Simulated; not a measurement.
## NaCu₁₂: geometry relaxation (part 1 of 2)

NaCu₁₂ (slab, 13 atoms in the cell), computed with DFT PBE, scalar-relativistic, plane waves, PAW, PAW set soft_1, no spin polarisation.

The structure derives from an entry of the Crystallography Open Database. The input holds or restrains some coordinates. Forces given for the steps count only the free coordinates. Figures and captions count atoms from 1; the log counts them from 0 in places.

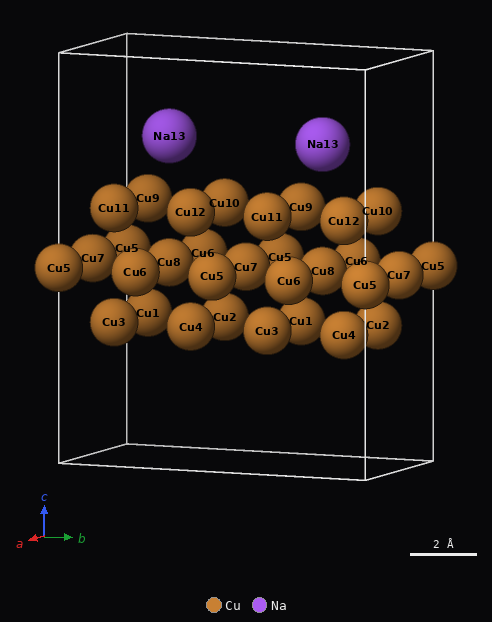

*The input geometry (spheres-only view of the 1 × 2 repeat of the cell, with the vacuum cut short, seen slightly off an axis; atoms are numbered from 1 in the order of the input). An atom can appear more than once, as a periodic image.*

### Input
```yaml
crystal:
  lattice:
    - [5.1319544654, 0.0, 0.0]
    - [0.0, 5.1319544654, 0.0]
    - [0.0, 0.0, 19.027931415]
  atoms:
    - { symbol: Cu, position: [0.25, 0.25, 0.2102172807] }
    - { symbol: Cu, position: [0.25, 0.75, 0.2102172807] }
    - { symbol: Cu, position: [0.75, 0.25, 0.2102172807] }
    - { symbol: Cu, position: [0.75, 0.75, 0.2102172807] }
    - { symbol: Cu, position: [0.0, 0.0, 0.3029241254] }
    - { symbol: Cu, position: [0.0, 0.5, 0.3029241254] }
    - { symbol: Cu, position: [0.5, 0.0, 0.3029241254] }
    - { symbol: Cu, position: [0.5, 0.5, 0.3029241254] }
    - { symbol: Cu, position: [0.25, 0.25, 0.3956253179] }
    - { symbol: Cu, position: [0.25, 0.75, 0.3956253179] }
    - { symbol: Cu, position: [0.75, 0.25, 0.3956253179] }
    - { symbol: Cu, position: [0.75, 0.75, 0.3956253179] }
    - { symbol: Na, position: [0.5, 0.5, 0.5081281477] }
basis:
  ecutwfc: 420
kpoints:
  mp_grid: { grid: [5, 5, 1] }
hamiltonian:
  xc: pbe
  pseudopotentials: { kind: paw, paw: { folder: soft_1 } }
scf:
  occupations: { method: gaussian, width: 0.1 }
output:
  forces: true
  eigenvalues: true
relax:
  adjacent_minimum: "off"
  f_tol: 0.025
  max_steps: 16
  constraints:
    - { sites: [0, 1, 2, 3, 4, 5, 6, 7, 8, 9, 10, 11] }
    - { sites: [12], fix: xy }
efield:
  axis: 3
  dipole_correction: true
  ramp_width: 0.04
```

Launch command:
```bash
dft run input.yaml --threads 8 --pin off --max-ram 22528MiB --backend cpu --events-out ev --progress --plain --runs-dir out
```

### Output
```
Engine: dft, aarch64-unknown-linux-gnu
Pseudopotentials: kind: paw
Pseudopotential: Cu, paw, valence charge 19, recommended cutoff 420 eV (normal), [file]
Pseudopotential: Na, paw, valence charge 9, recommended cutoff 420 eV (normal), [file]
Functional definition: PBE
  parameter kappa = 0.804
  parameter beta = 0.06672455060314922
  exchange = pbe_x(kappa = kappa, mu = beta*pi^2/3)
  correlation = pbe_c(beta = beta)
Crystal: 13 atoms, lattice volume = 501.138 Å³
Basis set: ecut = 420 eV, 9751 PW (Γ), exchange–correlation on 72×72×256 points (8 copies of the dense FFT grid, shifted against one another)
Bands: 143, of which v1, the nominal top of the filled ones, is band 119 counted from 1 (118 counted from 0)
Symmetry: 8 space group operations
Space group: P4mm (ITA 99), of the structure as read, at distance tolerance 7.9e-5 Å
k-points: 6 of 25
Non-local potential: Cu, projectors of the file, l = 0: 3, l = 1: 2, l = 2: 3, l = 3: 1
Non-local potential: Na, projectors of the file, l = 0: 3, l = 1: 2, l = 2: 1
PAW form: soft (Blöchl's): semilocal exchange-correlation on the pseudo side does not see the compensation charge
PAW one-centre angular grid: Cu, 590 points (default); XC on 64 Gauss nodes
PAW one-centre angular grid: Na, 110 points (default); XC on 64 Gauss nodes
Initial density: superposition of atomic densities (neutral atoms: chi_scale 0, normalization atom)
Initial wavefunctions: pseudopotential atomic-orbital guess
Functional: x = pbe(κ = 0.804, μ = 0.2195149727645171), c = pbe(β = 0.06672455060314922)
SCF iter   1: F=—  HF=-80993.676404 eV  |F-HF|=—  |Δ(HF+E_count)|=         —  Δρ=1.27e-1  dr2=5.00e1  ethr=3.10e-3  p=0.000 e·Å  D=4.14e-6 V/Å  ΔV_dip=-0.00 eV  dr2_dipole=1.61e-2  V_vac-E_F(+/−)=4.34/4.34 eV  ⟨swp⟩=8.3  Hψ=3681  notcnv=0  defer=12
efield: sawtooth ramp at fractional position 0.8392 (placed from the atoms, in the widest stretch of the axis that holds none; the zero of the levels goes with the place), width 0.0400; the density the first Hamiltonian is built on has a dipole p = 0.000 e·Å; the dipole correction subtracts the counter field D = 4.14e-6 V/Å, which shifts the + side's vacuum level by -0.00 eV against the − side's; the planar-averaged density in the ramp window peaks in size at 5.2e-5 e/Å³
preconditioner: auto → LDOS  [metal: Δε(μ)=0.040 eV  Ē_g=7.785 eV  σ=0.100 eV  W_gap=0.21  n_scr=110 (ndim 8)  ℏωp=19.6 eV  f_vac=0.622  D(μ)=8.31/eV (n_scr^D=42)  β→1.0]
SCF iter   2: F=—  HF=-81033.357822 eV  |F-HF|=—  |Δ(HF+E_count)|=    3.97e1  Δρ=2.34e-1  dr2=1.56e2  ethr=3.10e-3  p=0.337 e·Å  D=1.22e-1 V/Å  ΔV_dip=-2.32 eV  dr2_dipole=1.81e0  V_vac-E_F(+/−)=1.02/3.33 eV  ⟨swp⟩=4.0  Hψ=2630  notcnv=0  defer=100  recentre
SCF iter   3: F=—  HF=-80985.176649 eV  |F-HF|=—  |Δ(HF+E_count)|=    4.82e1  Δρ=3.87e-2  dr2=5.14e0  ethr=3.10e-3  p=0.111 e·Å  D=3.99e-2 V/Å  ΔV_dip=-0.76 eV  dr2_dipole=2.05e-1  V_vac-E_F(+/−)=3.65/4.41 eV  ⟨swp⟩=4.0  Hψ=2442  notcnv=0  defer=99
SCF iter   4: F=—  HF=-80984.350199 eV  |F-HF|=—  |Δ(HF+E_count)|=   8.26e-1  Δρ=1.31e-2  dr2=6.03e-1  ethr=2.17e-3  p=0.212 e·Å  D=7.65e-2 V/Å  ΔV_dip=-1.46 eV  dr2_dipole=4.96e-2  V_vac-E_F(+/−)=2.93/4.39 eV  ⟨swp⟩=2.3  Hψ=1420  notcnv=0  defer=93
SCF iter   5: F=—  HF=-80984.263336 eV  |F-HF|=—  |Δ(HF+E_count)|=   8.69e-2  Δρ=5.75e-3  dr2=1.51e-1  ethr=2.54e-4  p=0.261 e·Å  D=9.41e-2 V/Å  ΔV_dip=-1.79 eV  dr2_dipole=3.49e-2  V_vac-E_F(+/−)=2.75/4.54 eV  ⟨swp⟩=2.0  Hψ=1415  notcnv=0  defer=96
SCF iter   6: F=—  HF=-80984.281300 eV  |F-HF|=—  |Δ(HF+E_count)|=   1.80e-2  Δρ=2.78e-3  dr2=3.36e-2  ethr=6.37e-5  p=0.317 e·Å  D=1.14e-1 V/Å  ΔV_dip=-2.18 eV  dr2_dipole=5.34e-3  V_vac-E_F(+/−)=2.38/4.55 eV  ⟨swp⟩=2.0  Hψ=1207  notcnv=0  defer=96
SCF iter   7: F=—  HF=-80984.284529 eV  |F-HF|=—  |Δ(HF+E_count)|=   3.23e-3  Δρ=9.26e-4  dr2=5.90e-3  ethr=1.42e-5  p=0.349 e·Å  D=1.26e-1 V/Å  ΔV_dip=-2.40 eV  dr2_dipole=5.57e-6  V_vac-E_F(+/−)=2.18/4.58 eV  ⟨swp⟩=2.0  Hψ=1194  notcnv=0  defer=96
SCF iter   8: F=—  HF=-80984.284556 eV  |F-HF|=—  |Δ(HF+E_count)|=   2.66e-5  Δρ=3.17e-4  dr2=1.22e-3  ethr=2.49e-6  p=0.361 e·Å  D=1.30e-1 V/Å  ΔV_dip=-2.48 eV  dr2_dipole=1.90e-6  V_vac-E_F(+/−)=2.10/4.58 eV  ⟨swp⟩=2.0  Hψ=1300  notcnv=0  defer=96
SCF iter   9: F=—  HF=-80984.284652 eV  |F-HF|=—  |Δ(HF+E_count)|=   9.57e-5  Δρ=1.34e-4  dr2=1.15e-4  ethr=5.14e-7  p=0.370 e·Å  D=1.33e-1 V/Å  ΔV_dip=-2.54 eV  dr2_dipole=7.86e-6  V_vac-E_F(+/−)=2.04/4.58 eV  ⟨swp⟩=2.0  Hψ=1153  notcnv=0  defer=96
SCF iter  10: F=—  HF=-80984.284719 eV  |F-HF|=—  |Δ(HF+E_count)|=   6.73e-5  Δρ=1.05e-4  dr2=3.55e-5  ethr=4.85e-8  p=0.372 e·Å  D=1.34e-1 V/Å  ΔV_dip=-2.56 eV  dr2_dipole=1.67e-6  V_vac-E_F(+/−)=2.03/4.58 eV  ⟨swp⟩=2.3  Hψ=1394  notcnv=0  defer=96
SCF iter  11: F=-80984.284763 eV  HF=-80984.284757 eV  |F-HF|=6.05e-6  |Δ(HF+E_count)|=   3.77e-5  Δρ=3.83e-5  dr2=5.33e-6  ethr=6.59e-9  p=0.373 e·Å  D=1.35e-1 V/Å  ΔV_dip=-2.56 eV  dr2_dipole=8.35e-11  V_vac-E_F(+/−)=2.02/4.58 eV  ⟨swp⟩=17.5  Hψ=4726  notcnv=0
WARN: efield: at this solve's end the planar-averaged density reaches 5.18e-5 e/Å³ inside the ramp window [0.7866, 0.9317] (bound 1e-5 e/Å³), and -4.95e-5 e/Å³ on another of its planes; by the running means of the window's planes the mean density over a ramp is at most 1.61e-5 e/Å³, which is held to the bound (the quickstart, § The vacuum guard, A window that rings); the window's nearer edge stands 5.30 Å from this solve's nearest atom along the axis. Its work functions, free energy, forces, stress, dipole, levels and responses can be off, and this figure does not tell by how much. A short vacuum, a low `basis.ecutwfc` or `basis.ecutrho_ratio` and negative occupations (`scf.occupations.method`) can put density there. See the manual's quickstart, § The vacuum guard
SCF 1 converged in 11 iterations: F = -80984.284763 eV  dr2 = 5.33e-6
  greatest PAW one-centre occupation: 1.000 electrons in one spin orbital (limit 2), on the Cu atom at site 3 (counted from 0), in its partial waves of l = 0
relax step   1: F+E_penalty+E_count = -80984.28476262 eV  Δ(F+E_penalty+E_count) = +0.000e0 eV  max|allowed force component| = 4.048e-1 eV/Å  Δτ_max = 0.0000 Å  (11 SCF iters, dr2 threshold 1.56e-5 eV, accepted)
Initial density: handed on by an earlier stage of this run
Initial wavefunctions: those handed on with the density
iter 1 solved again at ethr=1.73e-6 eV; its pass at ethr=3.10e-3 eV (dr2=4.09e-3 eV) is discarded
SCF iter   1: F=—  HF=-80984.308599 eV  |F-HF|=—  |Δ(HF+E_count)|=         —  Δρ=4.96e-4  dr2=2.79e-3  ethr=1.73e-6  p=0.373 e·Å  D=1.35e-1 V/Å  ΔV_dip=-2.56 eV  dr2_dipole=5.08e-4  V_vac-E_F(+/−)=2.02/4.58 eV  ⟨swp⟩=3.0  Hψ=2839  notcnv=0  defer=92
efield: sawtooth ramp at fractional position 0.8392 (handed on by an earlier solve), width 0.0400; the density the first Hamiltonian is built on has a dipole p = 0.373 e·Å; the dipole correction subtracts the counter field D = 1.35e-1 V/Å, which shifts the + side's vacuum level by -2.56 eV against the − side's; the planar-averaged density in the ramp window peaks in size at 5.3e-5 e/Å³
preconditioner: auto → LDOS  [metal: Δε(μ)=0.067 eV  Ē_g=7.954 eV  σ=0.100 eV  W_gap=0.33  n_scr=110 (ndim 8)  ℏωp=19.6 eV  f_vac=0.622  D(μ)=6.31/eV (n_scr^D=28)  β→1.0]
SCF iter   2: F=—  HF=-80984.308811 eV  |F-HF|=—  |Δ(HF+E_count)|=   2.12e-4  Δρ=5.37e-4  dr2=1.60e-3  ethr=1.18e-6  p=0.377 e·Å  D=1.36e-1 V/Å  ΔV_dip=-2.59 eV  dr2_dipole=2.35e-5  V_vac-E_F(+/−)=1.99/4.58 eV  ⟨swp⟩=2.0  Hψ=1333  notcnv=0  defer=92
SCF iter   3: F=—  HF=-80984.308681 eV  |F-HF|=—  |Δ(HF+E_count)|=   1.30e-4  Δρ=4.21e-4  dr2=5.12e-4  ethr=6.73e-7  p=0.378 e·Å  D=1.36e-1 V/Å  ΔV_dip=-2.60 eV  dr2_dipole=1.32e-5  V_vac-E_F(+/−)=1.98/4.58 eV  ⟨swp⟩=2.0  Hψ=1329  notcnv=0  defer=92
SCF iter   4: F=—  HF=-80984.308622 eV  |F-HF|=—  |Δ(HF+E_count)|=   5.94e-5  Δρ=1.01e-4  dr2=5.47e-5  ethr=2.16e-7  p=0.379 e·Å  D=1.37e-1 V/Å  ΔV_dip=-2.60 eV  dr2_dipole=1.87e-6  V_vac-E_F(+/−)=1.98/4.58 eV  ⟨swp⟩=2.0  Hψ=1310  notcnv=0  defer=92
SCF iter   5: F=-80984.308627 eV  HF=-80984.308628 eV  |F-HF|=1.10e-6  |Δ(HF+E_count)|=   6.35e-6  Δρ=3.44e-5  dr2=6.78e-6  ethr=4.32e-9  p=0.379 e·Å  D=1.37e-1 V/Å  ΔV_dip=-2.61 eV  dr2_dipole=8.40e-7  V_vac-E_F(+/−)=1.97/4.58 eV  ⟨swp⟩=11.2  Hψ=4257  notcnv=0
WARN: efield: at this solve's end the planar-averaged density reaches 5.29e-5 e/Å³ inside the ramp window [0.7866, 0.9317] (bound 1e-5 e/Å³), and -5.06e-5 e/Å³ on another of its planes; by the running means of the window's planes the mean density over a ramp is at most 1.80e-5 e/Å³, which is held to the bound (the quickstart, § The vacuum guard, A window that rings); the window's nearer edge stands 5.21 Å from this solve's nearest atom along the axis. Its work functions, free energy, forces, stress, dipole, levels and responses can be off, and this figure does not tell by how much. A short vacuum, a low `basis.ecutwfc` or `basis.ecutrho_ratio` and negative occupations (`scf.occupations.method`) can put density there. See the manual's quickstart, § The vacuum guard
SCF 2 converged in 5 iterations: F = -80984.308627 eV  dr2 = 6.78e-6
relax step   2: F+E_penalty+E_count = -80984.30862722 eV  Δ(F+E_penalty+E_count) = -2.386e-2 eV  max|allowed force component| = 1.513e-1 eV/Å  Δτ_max = 0.0868 Å  (5 SCF iters, dr2 threshold 1.02e-5 eV, accepted)
SCF iter   1: F=—  HF=-80984.313001 eV  |F-HF|=—  |Δ(HF+E_count)|=         —  Δρ=2.96e-4  dr2=1.13e-3  ethr=4.10e-6  p=0.379 e·Å  D=1.37e-1 V/Å  ΔV_dip=-2.61 eV  dr2_dipole=2.47e-4  V_vac-E_F(+/−)=1.97/4.58 eV  ⟨swp⟩=3.7  Hψ=1738  notcnv=0  defer=94
efield: sawtooth ramp at fractional position 0.8392 (handed on by an earlier solve), width 0.0400; the density the first Hamiltonian is built on has a dipole p = 0.379 e·Å; the dipole correction subtracts the counter field D = 1.37e-1 V/Å, which shifts the + side's vacuum level by -2.61 eV against the − side's; the planar-averaged density in the ramp window peaks in size at 5.4e-5 e/Å³
preconditioner: auto → LDOS  [metal: Δε(μ)=0.075 eV  Ē_g=7.931 eV  σ=0.100 eV  W_gap=0.37  n_scr=110 (ndim 8)  ℏωp=19.6 eV  f_vac=0.621  D(μ)=6.10/eV (n_scr^D=28)  β→1.0]
SCF iter   2: F=—  HF=-80984.313068 eV  |F-HF|=—  |Δ(HF+E_count)|=   6.66e-5  Δρ=3.38e-4  dr2=7.14e-4  ethr=4.75e-7  p=0.383 e·Å  D=1.38e-1 V/Å  ΔV_dip=-2.63 eV  dr2_dipole=6.46e-5  V_vac-E_F(+/−)=1.95/4.58 eV  ⟨swp⟩=2.0  Hψ=1412  notcnv=0  defer=95
SCF iter   3: F=—  HF=-80984.313020 eV  |F-HF|=—  |Δ(HF+E_count)|=   4.76e-5  Δρ=2.61e-4  dr2=1.88e-4  ethr=3.01e-7  p=0.383 e·Å  D=1.38e-1 V/Å  ΔV_dip=-2.63 eV  dr2_dipole=4.62e-7  V_vac-E_F(+/−)=1.95/4.58 eV  ⟨swp⟩=2.0  Hψ=1321  notcnv=0  defer=95
SCF iter   4: F=—  HF=-80984.312997 eV  |F-HF|=—  |Δ(HF+E_count)|=   2.34e-5  Δρ=8.57e-5  dr2=3.07e-5  ethr=7.93e-8  p=0.383 e·Å  D=1.38e-1 V/Å  ΔV_dip=-2.63 eV  dr2_dipole=1.06e-7  V_vac-E_F(+/−)=1.95/4.58 eV  ⟨swp⟩=2.0  Hψ=1348  notcnv=0  defer=95
SCF iter   5: F=—  HF=-80984.312999 eV  |F-HF|=—  |Δ(HF+E_count)|=   2.55e-6  Δρ=3.15e-5  dr2=4.76e-6  ethr=1.30e-8  p=0.383 e·Å  D=1.38e-1 V/Å  ΔV_dip=-2.63 eV  dr2_dipole=9.26e-8  V_vac-E_F(+/−)=1.94/4.58 eV  ⟨swp⟩=2.0  Hψ=1163  notcnv=0  defer=95
SCF iter   6: F=-80984.312999 eV  HF=-80984.313000 eV  |F-HF|=1.03e-6  |Δ(HF+E_count)|=   7.67e-7  Δρ=1.96e-5  dr2=1.40e-6  ethr=6.04e-10  p=0.384 e·Å  D=1.39e-1 V/Å  ΔV_dip=-2.64 eV  dr2_dipole=4.26e-8  V_vac-E_F(+/−)=1.94/4.58 eV  ⟨swp⟩=13.2  Hψ=4024  notcnv=0
WARN: efield: at this solve's end the planar-averaged density reaches 5.38e-5 e/Å³ inside the ramp window [0.7866, 0.9317] (bound 1e-5 e/Å³), and -5.14e-5 e/Å³ on another of its planes; by the running means of the window's planes the mean density over a ramp is at most 1.95e-5 e/Å³, which is held to the bound (the quickstart, § The vacuum guard, A window that rings); the window's nearer edge stands 5.16 Å from this solve's nearest atom along the axis. Its work functions, free energy, forces, stress, dipole, levels and responses can be off, and this figure does not tell by how much. A short vacuum, a low `basis.ecutwfc` or `basis.ecutrho_ratio` and negative occupations (`scf.occupations.method`) can put density there. See the manual's quickstart, § The vacuum guard
SCF 3 converged in 6 iterations: F = -80984.312999 eV  dr2 = 1.40e-6
  greatest PAW one-centre occupation: 1.000 electrons in one spin orbital (limit 2), on the Cu atom at site 1 (counted from 0), in its partial waves of l = 0
relax step   3: F+E_penalty+E_count = -80984.31299912 eV  Δ(F+E_penalty+E_count) = -4.372e-3 eV  max|allowed force component| = 2.104e-2 eV/Å  Δτ_max = 0.0512 Å  (6 SCF iters, dr2 threshold 1.43e-6 eV, accepted)
iter 1 solved again at ethr=5.99e-10 eV; its pass at ethr=3.10e-3 eV (dr2=1.42e-6 eV) is discarded
SCF iter   1: F=—  HF=-80984.312908 eV  |F-HF|=—  |Δ(HF+E_count)|=         —  Δρ=1.97e-5  dr2=1.42e-6  ethr=5.99e-10  p=0.384 e·Å  D=1.39e-1 V/Å  ΔV_dip=-2.64 eV  dr2_dipole=3.96e-8  V_vac-E_F(+/−)=1.94/4.58 eV  ⟨swp⟩=1.0  Hψ=2028  notcnv=0
efield: sawtooth ramp at fractional position 0.8392 (handed on by an earlier solve), width 0.0400; the density the first Hamiltonian is built on has a dipole p = 0.384 e·Å; the dipole correction subtracts the counter field D = 1.39e-1 V/Å, which shifts the + side's vacuum level by -2.64 eV against the − side's; the planar-averaged density in the ramp window peaks in size at 5.4e-5 e/Å³
preconditioner: auto → LDOS  [metal: Δε(μ)=0.075 eV  Ē_g=7.925 eV  σ=0.100 eV  W_gap=0.36  n_scr=110 (ndim 8)  ℏωp=19.6 eV  f_vac=0.621  D(μ)=6.12/eV (n_scr^D=28)  β→1.0]
SCF iter   2: F=—  HF=-80984.313001 eV  |F-HF|=—  |Δ(HF+E_count)|=   9.30e-5  Δρ=4.88e-5  dr2=6.80e-6  ethr=5.98e-10  p=0.384 e·Å  D=1.39e-1 V/Å  ΔV_dip=-2.64 eV  dr2_dipole=1.18e-9  V_vac-E_F(+/−)=1.94/4.58 eV  ⟨swp⟩=2.3  Hψ=1543  notcnv=0
SCF iter   3: F=—  HF=-80984.313000 eV  |F-HF|=—  |Δ(HF+E_count)|=   1.19e-6  Δρ=9.88e-6  dr2=3.32e-7  ethr=5.98e-10  p=0.384 e·Å  D=1.39e-1 V/Å  ΔV_dip=-2.64 eV  dr2_dipole=1.70e-10  V_vac-E_F(+/−)=1.94/4.58 eV  ⟨swp⟩=2.3  Hψ=1482  notcnv=0
SCF iter   4: F=—  HF=-80984.313000 eV  |F-HF|=—  |Δ(HF+E_count)|=   4.12e-8  Δρ=1.12e-5  dr2=3.64e-7  ethr=1.40e-10  p=0.384 e·Å  D=1.39e-1 V/Å  ΔV_dip=-2.64 eV  dr2_dipole=6.07e-10  V_vac-E_F(+/−)=1.94/4.58 eV  ⟨swp⟩=2.0  Hψ=1458  notcnv=0
SCF iter   5: F=-80984.313000 eV  HF=-80984.313000 eV  |F-HF|=4.66e-10  |Δ(HF+E_count)|=   7.60e-8  Δρ=9.93e-7  dr2=3.87e-9  ethr=4.22e-11  p=0.384 e·Å  D=1.39e-1 V/Å  ΔV_dip=-2.64 eV  dr2_dipole=2.26e-11  V_vac-E_F(+/−)=1.94/4.58 eV  ⟨swp⟩=6.0  Hψ=3532  notcnv=0
WARN: efield: at this solve's end the planar-averaged density reaches 5.38e-5 e/Å³ inside the ramp window [0.7866, 0.9317] (bound 1e-5 e/Å³), and -5.14e-5 e/Å³ on another of its planes; by the running means of the window's planes the mean density over a ramp is at most 1.95e-5 e/Å³, which is held to the bound (the quickstart, § The vacuum guard, A window that rings); the window's nearer edge stands 5.16 Å from this solve's nearest atom along the axis. Its work functions, free energy, forces, stress, dipole, levels and responses can be off, and this figure does not tell by how much. A short vacuum, a low `basis.ecutwfc` or `basis.ecutrho_ratio` and negative occupations (`scf.occupations.method`) can put density there. See the manual's quickstart, § The vacuum guard
SCF 4 converged in 5 iterations: F = -80984.313000 eV  dr2 = 3.87e-9
relax step   4: F+E_penalty+E_count = -80984.31300023 eV  Δ(F+E_penalty+E_count) = -1.111e-6 eV  max|allowed force component| = 2.117e-2 eV/Å  Δτ_max = 0.0000 Å  (5 SCF iters, accepted)
```

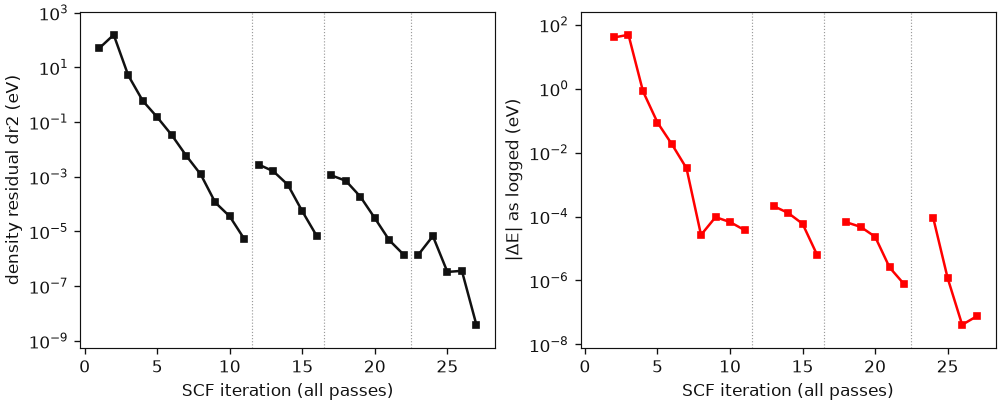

*Convergence of the self-consistent field: density residual dr2 and size of the energy change against the SCF iteration. The dotted lines part the SCF passes of the relaxation: geometry steps, rejected trials and re-solves on a re-selected basis.*

The passes take 11, 5, 6 and 5 iterations.

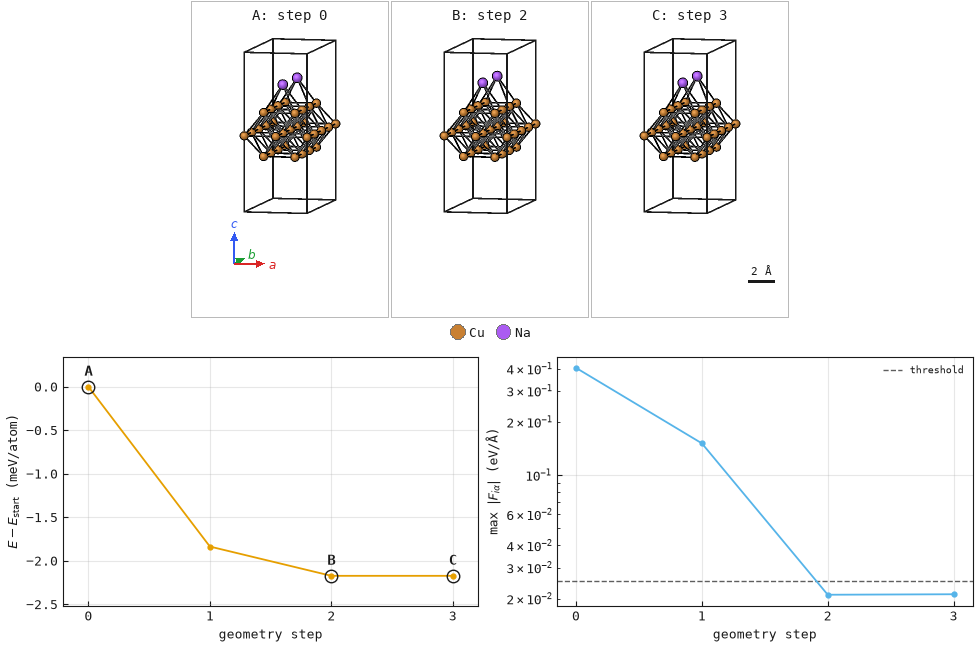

*Frames of the restrained relaxation (ball-and-stick view of the 1 × 2 repeat of the cell, with the vacuum cut short, seen slightly off an axis) above the curves, on which the letters mark them (the first geometry is step 0 here and step 1 in the log).*

Time and hardware: the PBE relaxation behind this (13 atoms in its input) took 49 s (wall time) on 8 threads of Arm Neoverse N1, with a peak memory of 2 GiB. The host was shared, so the time is rough. The program was a development build.
